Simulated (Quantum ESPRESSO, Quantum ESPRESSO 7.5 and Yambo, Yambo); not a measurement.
**A GW chain in Yambo: AlAs (F-43m)**

Aim: the G0W0 gap of AlAs (F-43m) on PBE, step by step.

Program: Quantum ESPRESSO 7.5 and Yambo 5.3.0. Level of theory: PBE and many-body steps on it, plane waves. Results are calculated unless marked as measured.

**Experimental background.**

- Gap 3.018 eV: lowest direct gap at Gamma; earlier measurement quoted from literature, technique not stated; 300 K; bulk crystal (pure AlAs, literature value used as model input) (quoted in “Simultaneous Measurement of Mid-Infrared Refractive Indices in Thin-Film Heterostructures: Methodology and Results for GaAs/AlGaAs”, 2023, arxiv:2301.08293).

Most raw output is cut from this account.

## Step 1: Set-up

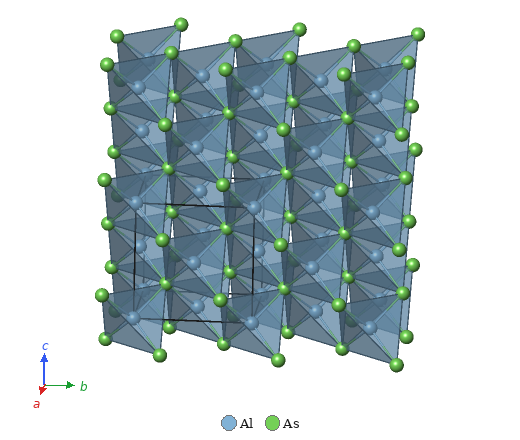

Start, viewed slightly off an axis; aluminium light blue, arsenic green. 1×2×2 cells are drawn. This picture shows the conventional cell, with its axes. Some periodic images of atoms are drawn too.

The cell and positions come from the Crystallography Open Database and are kept as given unless a step says otherwise.

## Step 2: Ground state

This step: Quantum ESPRESSO 7.5; DFT, PBE, plane waves, norm-conserving pseudopotentials.

The ground-state density comes first.

The input, pw.in:

```
&control
  calculation = 'scf'
  prefix = 'x'
  outdir = 'o'
  pseudo_dir = 'pseudo'
/
&system
  ibrav = 0
  nat = 2
  ntyp = 2
  ecutwfc = 100.0
  nbnd = 18
  force_symmorphic = .true.
/
&electrons
  conv_thr = 1e-10
  electron_maxstep = 80
  mixing_beta = 0.5
/
ATOMIC_SPECIES
  Al 26.982 Al.upf
  As 74.922 As.upf
CELL_PARAMETERS angstrom
  0.0000000000 2.8304000000 2.8304000000
  2.8304000000 0.0000000000 2.8304000000
  2.8304000000 2.8304000000 -0.0000000000
ATOMIC_POSITIONS crystal
  Al 0.0000000000 0.0000000000 0.0000000000
  As 0.2500000000 0.2500000000 0.2500000000
K_POINTS automatic
  6 6 6 0 0 0
```

On the command line:

```bash
> OMP_NUM_THREADS=1 mpirun -n 4 pw.x -nk 4 -in pw.in > pw.out
```

Elapsed: 6.8 s, on 4 MPI ranks of Arm Neoverse V2, shared host; peak memory 0.29 GiB; 27 s of CPU time.

Numbers from this step:

| Item | Value |
| --- | --- |
| total energy | -8370.4302 eV |
| gap | 1.438 eV |
| k of the valence top | 0, 0, 0 |
| k of the conduction bottom | 0, -0.5, -0.5 |
| least direct gap | 2.050 eV |

The gap is indirect, with the least direct gap 0.61 eV higher.

## Step 3: Bands along the symmetry lines

The cheap functional maps the bands first; the places of the edges decide which points the dearer methods must see.

The input, pw.in:

```
&control
  calculation = 'bands'
  prefix = 'x'
  outdir = 'o'
  pseudo_dir = 'pseudo'
/
&system
  ibrav = 0
  nat = 2
  ntyp = 2
  ecutwfc = 100.0
  nbnd = 19
  force_symmorphic = .true.
/
&electrons
  conv_thr = 1e-9
  electron_maxstep = 80
  diago_full_acc = .true.
  diago_thr_init = 5e-6
/
ATOMIC_SPECIES
  Al 26.982 Al.upf
  As 74.922 As.upf
CELL_PARAMETERS angstrom
  0.0000000000 2.8304000000 2.8304000000
  2.8304000000 0.0000000000 2.8304000000
  2.8304000000 2.8304000000 -0.0000000000
ATOMIC_POSITIONS crystal
  Al 0.0000000000 0.0000000000 0.0000000000
  As 0.2500000000 0.2500000000 0.2500000000
K_POINTS crystal
  50
  0.00000000 0.00000000 0.00000000 1
  -0.06250000 -0.06250000 0.00000000 1
  -0.12500000 -0.12500000 0.00000000 1
  -0.18750000 -0.18750000 0.00000000 1
  -0.25000000 -0.25000000 0.00000000 1
  -0.31250000 -0.31250000 0.00000000 1
  -0.37500000 -0.37500000 0.00000000 1
  -0.43750000 -0.43750000 0.00000000 1
  -0.50000000 -0.50000000 0.00000000 1
  -0.48437500 -0.48437500 0.03125000 1
  -0.46875000 -0.46875000 0.06250000 1
  -0.45312500 -0.45312500 0.09375000 1
  -0.43750000 -0.43750000 0.12500000 1
  -0.42187500 -0.42187500 0.15625000 1
  -0.40625000 -0.40625000 0.18750000 1
  -0.39062500 -0.39062500 0.21875000 1
  -0.37500000 -0.37500000 0.25000000 1
  -0.37500000 0.00000000 0.37500000 1
  -0.32812500 0.00000000 0.32812500 1
  -0.28125000 0.00000000 0.28125000 1
  -0.23437500 0.00000000 0.23437500 1
  -0.18750000 0.00000000 0.18750000 1
  -0.14062500 0.00000000 0.14062500 1
  -0.09375000 0.00000000 0.09375000 1
  -0.04687500 0.00000000 0.04687500 1
  0.00000000 0.00000000 0.00000000 1
  0.00000000 0.00000000 0.06250000 1
  0.00000000 0.00000000 0.12500000 1
  0.00000000 0.00000000 0.18750000 1
  0.00000000 0.00000000 0.25000000 1
  0.00000000 0.00000000 0.31250000 1
  0.00000000 0.00000000 0.37500000 1
  0.00000000 0.00000000 0.43750000 1
  -0.00000000 -0.00000000 0.50000000 1
  -0.06250000 -0.03125000 0.46875000 1
  -0.12500000 -0.06250000 0.43750000 1
  -0.18750000 -0.09375000 0.40625000 1
  -0.25000000 -0.12500000 0.37500000 1
  -0.31250000 -0.15625000 0.34375000 1
  -0.37500000 -0.18750000 0.31250000 1
  -0.43750000 -0.21875000 0.28125000 1
  -0.50000000 -0.25000000 0.25000000 1
  -0.50000000 -0.28125000 0.21875000 1
  -0.50000000 -0.31250000 0.18750000 1
  -0.50000000 -0.34375000 0.15625000 1
  -0.50000000 -0.37500000 0.12500000 1
  -0.50000000 -0.40625000 0.09375000 1
  -0.50000000 -0.43750000 0.06250000 1
  -0.50000000 -0.46875000 0.03125000 1
  -0.50000000 -0.50000000 0.00000000 1
```

Elapsed: 5.7 s, on 4 MPI ranks; peak memory 0.25 GiB.

Numbers from this step:

```yaml
gap: 1.438 eV
k_of_the_valence_top: 0, 0, 0
k_of_the_conduction_bottom: -0.5, -0.5, 0
least_direct_gap: 2.050 eV
```

The gap is 1.438 eV, as in the run before at this level.

Electronic bands along the path, in eV, zero at the top of the highest filled band:

```
    point  band 10  band 11  band 12  band 13  band 14  band 15  band 16  band 17
        Γ   -11.87     0.00     0.00     0.00     2.05     4.29     4.29     4.29
        X    -9.90    -5.43    -2.17    -2.17     1.44     2.30    10.32    10.32
        U    -9.93    -5.17    -3.41    -1.80     2.24     4.98     8.18     8.33
jump to K    -9.93    -5.17    -3.41    -1.80     2.24     4.98     8.18     8.33
        Γ   -11.87     0.00     0.00     0.00     2.05     4.29     4.29     4.29
        L   -10.45    -5.57    -0.82    -0.82     2.14     4.69     4.69     7.76
        W    -9.87    -5.08    -3.18    -2.82     4.33     5.65     5.71     6.07
        X    -9.90    -5.43    -2.17    -2.17     1.44     2.30    10.32    10.32
```

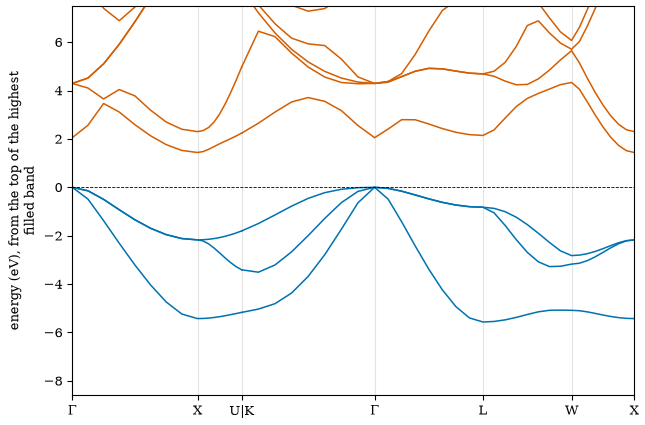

Electronic bands along the path; lines of filled and empty bands in two colours.

## Step 4: Empty states on the mesh, 4×4×4 mesh, 202 bands

The sums over transitions need many empty states on a uniform mesh; this step solves for them.

The input, pw.in:

```
&control
  calculation = 'nscf'
  prefix = 'x'
  outdir = 'o'
  pseudo_dir = 'pseudo'
/
&system
  ibrav = 0
  nat = 2
  ntyp = 2
  ecutwfc = 100.0
  nbnd = 202
  force_symmorphic = .true.
/
&electrons
  conv_thr = 1e-9
  electron_maxstep = 80
  diago_full_acc = .true.
  diago_thr_init = 5e-6
/
ATOMIC_SPECIES
  Al 26.982 Al.upf
  As 74.922 As.upf
CELL_PARAMETERS angstrom
  0.0000000000 2.8304000000 2.8304000000
  2.8304000000 0.0000000000 2.8304000000
  2.8304000000 2.8304000000 -0.0000000000
ATOMIC_POSITIONS crystal
  Al 0.0000000000 0.0000000000 0.0000000000
  As 0.2500000000 0.2500000000 0.2500000000
K_POINTS automatic
  4 4 4 0 0 0
```

Elapsed: 18 s, on 4 MPI ranks; peak memory 0.56 GiB; 73 s of CPU time.

Numbers from this step:

| Property | Result |
| --- | --- |
| gap | 1.438 eV |
| k of the valence top | 0, 0, 0 |
| k of the conduction bottom | 0, -0.5, -0.5 |
| least direct gap | 2.050 eV |
| k points computed | 8 |
| lowest point of the top converged band, above the valence top | 137.5278 eV |

On this mesh the gap is 1.438 eV.

## Step 5: Conversion and set-up

This step: Yambo 5.3.0; conversion and set-up on PBE, plane waves, norm-conserving pseudopotentials.

The states are converted to the many-body program's format and the q mesh is built.

On the command line:

```bash
> (cd o/x.save; p2y > p2y.log; mv SAVE ../..); yambo > setup.log
```

## Step 6: Screening and self-energy, 4×4×4 mesh, 202 bands, screening to 210.9 eV

Now the one-shot GW correction: screening in the RPA, then the self-energy of the levels asked for.

This step: G0W0 on PBE, plane waves, norm-conserving pseudopotentials.

The input, gw1.in:

```
HF_and_locXC
gw0
dyson
ppa
em1d
rim_cut
RandQpts= 1000000
RandGvec= 1 RL
EXXRLvcs= 100 Ry
VXCRLvcs= 400 Ry
Chimod= "HARTREE"
% BndsRnXp
 1 | 202 |
%
NGsBlkXp= 15.5 Ry
% LongDrXp
 1 | 1 | 1 |
%
% GbndRnge
 1 | 202 |
%
DysSolver= "n"
ExtendOut
PPAPntXp= 27.21138 eV
% QPkrange
 1 | 8 | 11 | 17 |
%
```

On the command line:

```bash
> OMP_NUM_THREADS=1 mpirun -n 4 yambo -F gw1.in -J gw1 -C gw1 > gw1.log
```

This step gave:

- G0W0 gap on the mesh: 2.033 eV
- starting gap on the mesh: 1.438 eV
- k of the valence top: 0, 0, 0
- k of the conduction bottom: 0, -0.5, -0.5
- least direct G0W0 gap on the computed points: 2.842 eV
- Z at the valence top: 0.7873
- Z at the conduction bottom: 0.8043

The gap on the mesh goes from 1.44 eV to 2.03 eV, a correction of +0.59 eV.

Limits: finite bands, cutoff and mesh; no spin-orbit coupling; coarse k mesh. v1 is the top filled band, c1 the lowest empty one. The levels before and after the correction (eV, zero at the valence-band top of each column):

```csv
,conduction bottom,valence top
Kohn-Sham,1.44,0.00
G0W0,2.03,0.00
```

|  | level | energy (eV) |
| --- | --- | --- |
| Kohn-Sham | Γ v3-v1 | 0.000 |
| Kohn-Sham | Γ c1 | 2.050 |
| Kohn-Sham | Γ c2-c4 | 4.292 |
| Kohn-Sham | (0 -0.5 -0.5) v3 | -5.426 |
| Kohn-Sham | (0 -0.5 -0.5) v2-v1 | -2.173 |
| Kohn-Sham | (0 -0.5 -0.5) c1 | 1.438 |
| Kohn-Sham | (0 -0.5 -0.5) c2 | 2.301 |
| Kohn-Sham | (0 -0.5 -0.5) c3-c4 | 10.325 |
| G0W0 | Γ v3-v1 | 0.000 |
| G0W0 | Γ c1 | 2.842 |
| G0W0 | Γ c2-c4 | 5.033 |
| G0W0 | (0 -0.5 -0.5) v3 | -5.662 |
| G0W0 | (0 -0.5 -0.5) v2-v1 | -2.343 |
| G0W0 | (0 -0.5 -0.5) c1 | 2.033 |
| G0W0 | (0 -0.5 -0.5) c2 | 3.014 |
| G0W0 | (0 -0.5 -0.5) c3-c4 | 11.051 |

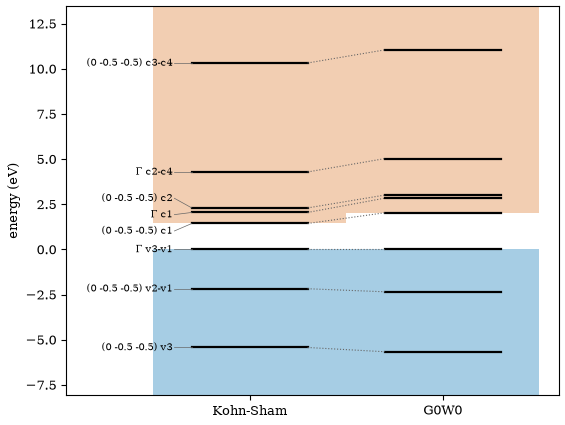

Levels before and after the correction. Shaded: valence and conduction bands.

## Step 7: Where the time went

Times are wall times on the hardware named with each run, good to a factor of about two.

```
                          step    time  memory (GiB)
                  ground state   6.8 s          0.29
bands along the symmetry lines   5.7 s          0.25
      empty states on the mesh    18 s          0.56
```

## Step 8: Outcome

- PBE gap: 1.44 eV, indirect
- G0W0 gap on the mesh: 2.03 eV
- GW settings: 4×4×4 mesh, 202 bands, screening to 210.9 eV, Godby-Needs plasmon pole
- known limits: not at the basis limit; no spin-orbit coupling; coarse k mesh

**Reading.** G0W0 moves the gap on the mesh from 1.44 eV to 2.03 eV (+0.59 eV), with Z of 0.79 and 0.80 at the edges. The dearest step here is «screening and self-energy». Against experiment, by G0W0@PBE: the direct gap of 2.84 eV lies −0.18 eV from the measured 3.018 eV (direct, 300 K, quoted 2023). An exciton line or allowed optical edge lies below the quasiparticle gap by the binding energy; a forbidden edge can push the onset above it. The calculation has static nuclei and no excitons; a measured gap holds zero-point and thermal motion, which mostly lowers it. Bands and cutoff are finite, so the gap is not at the basis limit. The miss can reach some tenths of an eV and take either sign; the mesh is an error of its own. The 4×4×4 mesh is coarse for this cell, which bears on the long-range parts of exchange and screening. The many-body steps are scalar-relativistic: spin-orbit coupling is not in them.

[Paths, hosts, dates, memory and timing lines, banners, echoed tables and standing remarks are left out of the program output.]

[Logs are printed without paths, hosts, clocks, repeated set-up lines and the standing remarks that a program may print on its own settings, such as how far it seeks lower states.]

[Runs of the session that timed out or met a known fault of the program may be left out.]

[Hosts, paths, dates, database ids (printed as entryN), source tags and the programs' standing remarks are cut or masked in the printed files.]
